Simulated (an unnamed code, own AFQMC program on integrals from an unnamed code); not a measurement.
# CHGe (doublet): quantum Monte Carlo beside coupled cluster at scale of all distances = 2.374, cc-pVDZ

Aim: compute CHGe (doublet) with auxiliary-field quantum Monte Carlo on the same integrals as coupled cluster, and set the energies side by side.

Method: cc-pVDZ, frozen cores; program: unnamed code, Gaussian basis, and an in-house AFQMC program on its integrals; all values are calculated.

To be run: PBE (unrestricted); r2SCAN (unrestricted); PBE0 (unrestricted); B3LYP (unrestricted); wB97M-V (unrestricted); B2PLYP (unrestricted); CCSD(T) on UHF; CCSDT(Q) on UHF; Phaseless AFQMC, CISD trial on UHF; Phaseless AFQMC, single-determinant trial on UHF.

12 further runs of the same task are left out: 12 that didn't finish.

## 1. The system

The geometry derives from a PBE0/def2-TZVP stationary point (not a proven minimum). All distances are scaled together. No spin-orbit coupling is included. The filled d shell of Ge may be among the frozen orbitals whatever the setting's name suggests; the logs give the count.

3 atoms, charge 0, spin multiplicity 2.

Atoms are counted from 1 here; the program's logs count them from 0.

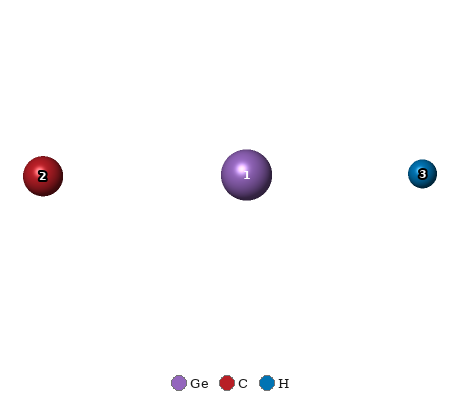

The structure; germanium purple, carbon red, hydrogen blue; atoms are numbered from 1 in the order of the file.

## 2. PBE (unrestricted)

Contents of in.yaml:

```yaml
crystal:
  periodic: [false, false, false]
  atoms:
    - {symbol: Ge, position_ang: [0.000000, 0.000000, -0.190549]}
    - {symbol: C, position_ang: [0.000000, 0.000000, 4.040171]}
    - {symbol: H, position_ang: [0.000000, 0.000000, -3.849621]}
basis:
  gaussian: {orbitals: cc-pVDZ}
magnetization: {spin_polarized: true, initial_magnetization: 1}
hamiltonian: {xc: {name: PBE}}
output: {orbitals: {seedname: orbitals}}
```

Run with:

```bash
> dft run in.yaml --threads 1 --pin off --events-out ev --progress --plain --max-ram 1382MiB
```

Output:

```text
Functional definition: PBE
  name "PBE"
  cite "Perdew, Burke & Ernzerhof, Phys. Rev. Lett. 77, 3865 (1996) doi:10.1103/PhysRevLett.77.3865"
  parent pbe
  parameter kappa = 0.804
  parameter beta = 0.06672455060314922
  exchange = pbe_x(kappa = kappa, mu = beta*pi^2/3)
  correlation = pbe_c(beta = beta)
509 factors; integrals over basis functions are off by at most 2.9e-4 eV
mean field evaluation 1: about -57532.5513 eV, gradient 2.6e1 eV
mean field evaluation 2: about -57412.8382 eV, gradient 6.9e1 eV
mean field evaluation 4: about -57490.9069 eV, gradient 5.8e1 eV
mean field evaluation 8: about -57547.1092 eV, gradient 1.4e0 eV
mean field evaluation 16: about -57548.2817 eV, gradient 3.5e-1 eV
mean field evaluation 32: about -57548.3687 eV, gradient 7.9e-5 eV
mean field evaluation 64: about -57548.4939 eV, gradient 3.8e-3 eV
mean field evaluation 96: about -57548.4027 eV, gradient 2.5e-2 eV
mean field evaluation 128: about -57547.1679 eV, gradient 3.0e-2 eV
mean field evaluation 160: about -57548.0989 eV, gradient 1.4e0 eV
mean field evaluation 192: about -57548.1274 eV, gradient 3.4e-2 eV
mean field evaluation 224: about -57548.2280 eV, gradient 4.8e-1 eV
mean field evaluation 256: about -57542.4411 eV, gradient 1.5e1 eV
mean field evaluation 288: about -57548.4401 eV, gradient 1.9e-1 eV
mean field evaluation 320: about -57548.3526 eV, gradient 5.2e-1 eV
mean field evaluation 352: about -57548.4439 eV, gradient 2.2e-1 eV
mean field evaluation 384: about -57548.3981 eV, gradient 1.2e-1 eV
mean field -57548.49388847 eV, -2114.8681426313 hartree, gradient 2.9e-6 eV, S^2 2.684020; 21 other end points of the search recorded, 0 dependent functions left out
reference -57548.49392795 eV, -2114.8681440819 hartree; 20, 19 occupied and 26, 27 virtual orbitals, 509 factors
Total energy: -57548.49392795 eV, -2114.8681440819 hartree
```

Wall time 14 s (1 thread of Intel Xeon 6975P-C (Granite Rapids), shared host).

From the report: ⟨S²⟩ of the determinant 2.684 (pure doublet: 0.75). The determinant is far from a pure spin state, so its energy mixes those of several spin states (harmless only where they are near-degenerate, as at dissociation).

## 3. r2SCAN (unrestricted)

Edit in.yaml of step 2 so:

```diff
@@ -9,3 +9,2 @@
 magnetization: {spin_polarized: true, initial_magnetization: 1}
-hamiltonian: {xc: {name: PBE}}
-output: {orbitals: {seedname: orbitals}}
+hamiltonian: {xc: {name: r2SCAN}}
```

Launched as before.

Output (excerpt; [...] marks lines left out):

```text
Functional definition: r2SCAN
  name "r2SCAN"
  cite "Furness, Kaplan, Ning, Perdew & Sun, J. Phys. Chem. Lett. 11, 8208 (2020) doi:10.1021/acs.jpclett.0c02405"
  cite "Furness, Kaplan, Ning, Perdew & Sun, J. Phys. Chem. Lett. 11, 9248 (2020) doi:10.1021/acs.jpclett.0c03077"
  parent r2scan
[...]
509 factors; integrals over basis functions are off by at most 2.9e-4 eV
[...]
mean field -57557.71482901 eV, -2115.2070059459 hartree, gradient 4.7e-6 eV, S^2 2.663363; 20 other end points of the search recorded, 0 dependent functions left out
reference -57557.71484141 eV, -2115.2070064014 hartree; 20, 19 occupied and 26, 27 virtual orbitals, 509 factors
Total energy: -57557.71484141 eV, -2115.2070064014 hartree
```

Wall time 39 s (1 thread of Intel Xeon 6975P-C (Granite Rapids), shared host).

From the report: ⟨S²⟩ of the determinant 2.663 (pure doublet: 0.75). The determinant is far from a pure spin state, so its energy mixes those of several spin states (harmless only where they are near-degenerate, as at dissociation).

## 4. PBE0 (unrestricted)

Edit in.yaml of step 3 so:

```diff
@@ -9,2 +9,3 @@
 magnetization: {spin_polarized: true, initial_magnetization: 1}
-hamiltonian: {xc: {name: r2SCAN}}
+hamiltonian: {xc: {name: PBE0}}
+output: {orbitals: {seedname: orbitals}}
```

The command is unchanged.

Output (excerpt; [...] marks lines left out):

```text
Functional definition: PBE0
  name "PBE0"
  cite "Adamo & Barone, J. Chem. Phys. 110, 6158 (1999) doi:10.1063/1.478522"
  cite "Perdew, Burke & Ernzerhof, Phys. Rev. Lett. 77, 3865 (1996) doi:10.1103/PhysRevLett.77.3865"
  parent pbe
[...]
509 factors; integrals over basis functions are off by at most 2.9e-4 eV
[...]
mean field -57550.21247210 eV, -2114.9312994146 hartree, gradient 8.0e-7 eV, S^2 2.709499; 15 other end points of the search recorded, 0 dependent functions left out
reference -57550.21250179 eV, -2114.9313005055 hartree; 20, 19 occupied and 26, 27 virtual orbitals, 509 factors
Total energy: -57550.21250179 eV, -2114.9313005055 hartree
```

It took 12 s on 1 thread of Intel Xeon 6975P-C (Granite Rapids), shared host.

From the report: ⟨S²⟩ of the determinant 2.709 (pure doublet: 0.75). The determinant is far from a pure spin state, so its energy mixes those of several spin states (harmless only where they are near-degenerate, as at dissociation).

## 5. B3LYP (unrestricted)

Edit in.yaml of step 4 so:

```diff
@@ -9,3 +9,2 @@
 magnetization: {spin_polarized: true, initial_magnetization: 1}
-hamiltonian: {xc: {name: PBE0}}
-output: {orbitals: {seedname: orbitals}}
+hamiltonian: {xc: {name: B3LYP}}
```

Launched as before.

Output (excerpt; [...] marks lines left out):

```text
Functional definition: B3LYP
  name "B3LYP"
  cite "Stephens, Devlin, Chabalowski & Frisch, J. Phys. Chem. 98, 11623 (1994) doi:10.1021/j100096a001"
  cite "Becke, Phys. Rev. A 38, 3098 (1988) doi:10.1103/PhysRevA.38.3098"
  cite "Lee, Yang & Parr, Phys. Rev. B 37, 785 (1988) doi:10.1103/PhysRevB.37.785"
  cite "Vosko, Wilk & Nusair, Can. J. Phys. 58, 1200 (1980) doi:10.1139/p80-159"
[...]
509 factors; integrals over basis functions are off by at most 2.9e-4 eV
[...]
mean field -57560.16749834 eV, -2115.2971398813 hartree, gradient 2.0e-6 eV, S^2 2.650760; 34 other end points of the search recorded, 0 dependent functions left out
reference -57560.16774958 eV, -2115.2971491140 hartree; 20, 19 occupied and 26, 27 virtual orbitals, 509 factors
Total energy: -57560.16774958 eV, -2115.2971491140 hartree
```

It took 39 s on 1 thread of Intel Xeon 6975P-C (Granite Rapids), shared host.

From the report: ⟨S²⟩ of the determinant 2.651 (pure doublet: 0.75). The determinant is far from a pure spin state, so its energy mixes those of several spin states (harmless only where they are near-degenerate, as at dissociation).

## 6. wB97M-V (unrestricted)

Edit in.yaml of step 5 so:

```diff
@@ -9,2 +9,3 @@
 magnetization: {spin_polarized: true, initial_magnetization: 1}
-hamiltonian: {xc: {name: B3LYP}}
+hamiltonian: {xc: {name: wB97M-V}}
+output: {orbitals: {seedname: orbitals}}
```

Launched as before.

Output (excerpt; [...] marks lines left out):

```text
Functional definition: wB97M-V
  name "wB97M-V"
  cite "Mardirossian & Head-Gordon, J. Chem. Phys. 144, 214110 (2016) doi:10.1063/1.4952647"
  cite "Becke, J. Chem. Phys. 107, 8554 (1997) doi:10.1063/1.475007"
  cite "Vydrov & Van Voorhis, J. Chem. Phys. 133, 244103 (2010) doi:10.1063/1.3521275"
  # Of w^i u^j: cxij and so on, Table III.
[...]
  gx(w, u) = 1 - cx + cx01*u + cx10*w
  gss(w, u) = css00 + css04*u^4 + css10*w + css20*w^2 + css43*w^4*u^3
  gos(w, u) = cos00 + cos10*w + (cos20 + cos21*u)*w^2 + (cos60 + cos61*u)*w^6
[...]
      + integral(e_c_pw_mod_opposite_spin*gos(b97_w_opposite, b97_u_opposite)) + vv10(b, c)
509 factors; integrals over basis functions are off by at most 2.9e-4 eV
141 factors; integrals over basis functions are off by at most 7.4e-5 eV
[...]
mean field -57555.16888506 eV, -2115.1134442314 hartree, gradient 2.6e-6 eV, S^2 2.680009; 20 other end points of the search recorded, 0 dependent functions left out
reference -57555.16892151 eV, -2115.1134455708 hartree; 20, 19 occupied and 26, 27 virtual orbitals, 509 factors
Total energy: -57555.16892151 eV, -2115.1134455708 hartree
```

It took 85 s on 1 thread of Intel Xeon 6975P-C (Granite Rapids), shared host.

From the report: ⟨S²⟩ of the determinant 2.680 (pure doublet: 0.75). The determinant is far from a pure spin state, so its energy mixes those of several spin states (harmless only where they are near-degenerate, as at dissociation).

## 7. B2PLYP (unrestricted)

Edit in.yaml of step 6 so:

```diff
@@ -9,3 +9,3 @@
 magnetization: {spin_polarized: true, initial_magnetization: 1}
-hamiltonian: {xc: {name: wB97M-V}}
-output: {orbitals: {seedname: orbitals}}
+hamiltonian: {xc: {name: B2PLYP}}
+correlation: {electrons: outside_noble_gas}
```

Launched as before.

Output (excerpt; [...] marks lines left out):

```text
Functional definition: B2PLYP
  name "B2PLYP"
  cite "Grimme, J. Chem. Phys. 124, 034108 (2006) doi:10.1063/1.2148954"
  cite "Becke, Phys. Rev. A 38, 3098 (1988) doi:10.1103/PhysRevA.38.3098"
  cite "Lee, Yang & Parr, Phys. Rev. B 37, 785 (1988) doi:10.1103/PhysRevB.37.785"
[...]
509 factors; integrals over basis functions are off by at most 2.9e-4 eV
[...]
mean field -57545.63594143 eV, -2114.7631150146 hartree, gradient 1.4e-9 eV, S^2 2.713146; 24 other end points of the search recorded, 0 dependent functions left out
15 core orbitals not correlated: weight in the atoms' cores, before any rotation towards them, 1.000 or more for the frozen orbitals, at most 0.000 for the correlated occupied ones
reference -57545.63609928 eV, -2114.7631208153 hartree; 5, 4 occupied and 26, 27 virtual orbitals, 509 factors
second order -3.19979446 eV of doubles, -0.00000000 eV of singles
Total energy: -57546.50004378 eV, -2114.7948701902 hartree
```

It took 23 s on 1 thread of Intel Xeon 6975P-C (Granite Rapids), shared host.

From the report: ⟨S²⟩ of the determinant 2.713 (pure doublet: 0.75). The determinant is far from a pure spin state, so its energy mixes those of several spin states (harmless only where they are near-degenerate, as at dissociation).

## 8. CCSD(T) on UHF

Edit in.yaml of step 7 so:

```diff
@@ -9,3 +9,2 @@
 magnetization: {spin_polarized: true, initial_magnetization: 1}
-hamiltonian: {xc: {name: B2PLYP}}
-correlation: {electrons: outside_noble_gas}
+correlation: {method: ccsd_t, electrons: outside_noble_gas, hamiltonian_folder: ham}
```

The command is unchanged.

Output (excerpt; [...] marks lines left out):

```text
Functional definition: HF
  name "HF"
  cite "Fock, Z. Phys. 61, 126 (1930) doi:10.1007/BF01340294"
  parent pbe
[...]
509 factors; integrals over basis functions are off by at most 2.9e-4 eV
[...]
mean field -57510.68265521 eV, -2113.4786054383 hartree, gradient 2.1e-7 eV, S^2 2.744483; 79 other end points of the search recorded, 0 dependent functions left out
determinant -57510.68265521 eV, -2113.4786054383 hartree, with singles and doubles -57514.22308805 eV, -2113.6087139451 hartree
determinant -57510.67703933 eV, -2113.4783990584 hartree, with singles and doubles -57514.20412165 eV, -2113.6080169429 hartree
determinant -57510.66996722 eV, -2113.4781391631 hartree, with singles and doubles -57514.19743425 eV, -2113.6077711854 hartree
determinant -57510.66897248 eV, -2113.4781026071 hartree, with singles and doubles -57514.21444013 eV, -2113.6083961399 hartree
[...]
determinant -57509.96948337 eV, -2113.4523968563 hartree, with singles and doubles -57513.71075480 eV, -2113.5898860457 hartree
determinant -57507.92594466 eV, -2113.3772981939 hartree, with singles and doubles -57513.44510273 eV, -2113.5801235122 hartree
15 core orbitals not correlated: weight in the atoms' cores, before any rotation towards them, 1.000 or more for the frozen orbitals, at most 0.000 for the correlated occupied ones
reference -57510.68265521 eV, -2113.4786054383 hartree; 5, 4 occupied and 26, 27 virtual orbitals, 509 factors
second order -2.52259512 eV of doubles, -0.00000000 eV of singles
cycle   1  -3.54298358 eV  change    1.9e-6 eV  update   7.6e-6
cycle   2  -3.54298140 eV  change    2.2e-6 eV  update   7.0e-6
perturbative correction -0.04857692 eV, -0.0017851689 hartree
WARN: the results are in doubt because among natural orbitals the method converges to other amplitudes
Total energy: -57514.27421353 eV, -2113.6105927720 hartree
In doubt: among natural orbitals the method converges to other amplitudes
```

Wall time 33 s (1 thread of Intel Xeon 6975P-C (Granite Rapids), shared host).

From the report: ⟨S²⟩ of the determinant 2.744 (pure doublet: 0.75); correlation -3.5916 eV; T1 0.010; largest double amplitude 0.09. The determinant is far from a pure spin state, so its energy mixes those of several spin states (harmless only where they are near-degenerate, as at dissociation). Mind the lines of doubt at the end of the log.

This run also writes the integrals to the folder ham.

[end of part 1 of 2]
